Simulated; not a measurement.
Single-point calculation of Be₂Cr (part 1 of 3)

The run: single-point calculation of Be₂Cr (P6₃/mmc, 12 atoms in the cell). Method and program: DFT r2SCAN, scalar-relativistic, plane waves, PAW, spin-polarised.

The structure derives from a Materials Project entry. It belongs to a series of runs on one base structure; here: structure listed in a database for this formula (P6_3/mmc, No. 194). Figures and captions count atoms from 1; the log counts them from 0 in places.

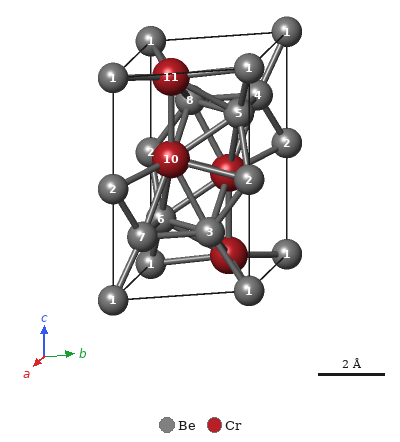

Fig. 1: The structure (ball-and-stick view of the cell of the calculation, seen slightly off an axis; atoms are numbered from 1 in the order of the input). Near neighbours in the crystal (not all of them lie inside the picture): Be has 6 Be at 2.13 to 2.18 Å and 6 Cr at 2.53 to 2.55 Å; Cr has 12 Be at 2.53 to 2.55 Å and 4 Cr at 2.63 to 2.65 Å.

### Input
```yaml
crystal:
  lattice:
    - [4.3133511301, 0.0, 0.0]
    - [-2.1566755651, 3.7354716541, 0.0]
    - [0.0, 0.0, 7.09951696]
  atoms:
    - { symbol: Be, position: [0.0, 0.0, 0.99999954] }
    - { symbol: Be, position: [0.0, 0.0, 0.49999954] }
    - { symbol: Be, position: [0.83164231, 0.66328462, 0.25004963] }
    - { symbol: Be, position: [0.16835769, 0.83164231, 0.75004963] }
    - { symbol: Be, position: [0.66328462, 0.83164231, 0.75004963] }
    - { symbol: Be, position: [0.33671538, 0.16835769, 0.25004963] }
    - { symbol: Be, position: [0.83164231, 0.16835769, 0.25004963] }
    - { symbol: Be, position: [0.16835769, 0.33671538, 0.75004963] }
    - { symbol: Cr, position: [0.33333333, 0.66666667, 0.06442068], spin: 3.0 }
    - { symbol: Cr, position: [0.66666667, 0.33333333, 0.56442068], spin: 3.0 }
    - { symbol: Cr, position: [0.66666667, 0.33333333, 0.93554738], spin: 3.0 }
    - { symbol: Cr, position: [0.33333333, 0.66666667, 0.43554738], spin: 3.0 }
basis:
  ecutwfc: 500
kpoints:
  mp_grid: { grid: [6, 6, 4] }
hamiltonian:
  xc: r2scan
scf:
  occupations: { method: gaussian, width: 0.1 }
  lower_state_search: "off"
output:
  forces: true
  stress: true
  eigenvalues: true
  populations: true
magnetization:
  spin_polarized: true
```

Hardware: 1 thread of Arm Neoverse V2, 112 GiB of memory available, shared host.

Command:
```bash
dft run input.yaml --threads 1 --pin off --max-ram 2560MiB --backend cpu --events-out ev --progress --plain --runs-dir out
```

### Output
```
Engine: dft, aarch64-unknown-linux-gnu
Pseudopotentials: kind: paw
Pseudopotential: Be, paw, valence charge 2, recommended cutoff 500 eV (meta_gga), Be.paw
Pseudopotential: Cr, paw, valence charge 14, recommended cutoff 500 eV (meta_gga), Cr.paw
Functional definition: r2SCAN
  parameter k0 = 0.174
  parameter k1 = 0.065
  parameter a1 = 4.9479
  exchange = r2scan_x(k0 = k0, k1 = k1, a1 = a1)
  correlation = r2scan_c
Crystal: 12 atoms, lattice volume = 114.390 Å³
Basis set: ecut = 500 eV, 2875 PW (Γ), exchange–correlation on 128×128×216 points (64 copies of the dense FFT grid, shifted against one another)
Bands: 54, of which v1, the nominal top of the filled ones, is band 36 counted from 1 (35 counted from 0)
Symmetry: 12 space group operations
Space group: P63mc (ITA 186), of the structure as read, at distance tolerance 4.9e-5 Å
Magnetic group: BNS 186.203 (UNI 1433), of the structure as read, at distance tolerance 4.9e-5 Å
k-points: 21 of 144 (time reversal used)
Non-local potential: Be, projectors of the file, l = 0: 2, l = 1: 2, l = 2: 1
Non-local potential: Cr, projectors of the file, l = 0: 3, l = 1: 2, l = 2: 3, l = 3: 1
PAW form: soft (Blöchl's): semilocal exchange-correlation on the pseudo side does not see the compensation charge
PAW frozen core: Be, regenerated for the run's functional (the file was generated under x = pbe(κ = 0.804, μ = 0.2195149727645171), c = pbe(β = 0.06672455060314922))
PAW frozen core: Cr, regenerated for the run's functional (the file was generated under x = pbe(κ = 0.804, μ = 0.2195149727645171), c = pbe(β = 0.06672455060314922))
PAW one-centre angular grid: Be, 302 points (default); XC on 255 of its mesh's 2635 points in the sphere
PAW one-centre angular grid: Cr, 590 points (default); XC on 160 Gauss nodes
Initial density: superposition of atomic densities (chi_scale 0.1, normalization cell)
Starting moments: Σ|m| = 12 μB on 4 of 12 sites
Initial wavefunctions: pseudopotential atomic-orbital guess
Functional: x = r2scan, c = r2scan; τ floored in thin density (d = 2e-4 eV/Å³)
```

Timing: the r2SCAN single point behind this (12 atoms in its input) took 11 min of wall time on one thread of Arm Neoverse V2. The machine was shared, so the time is rough. The program was a development build.
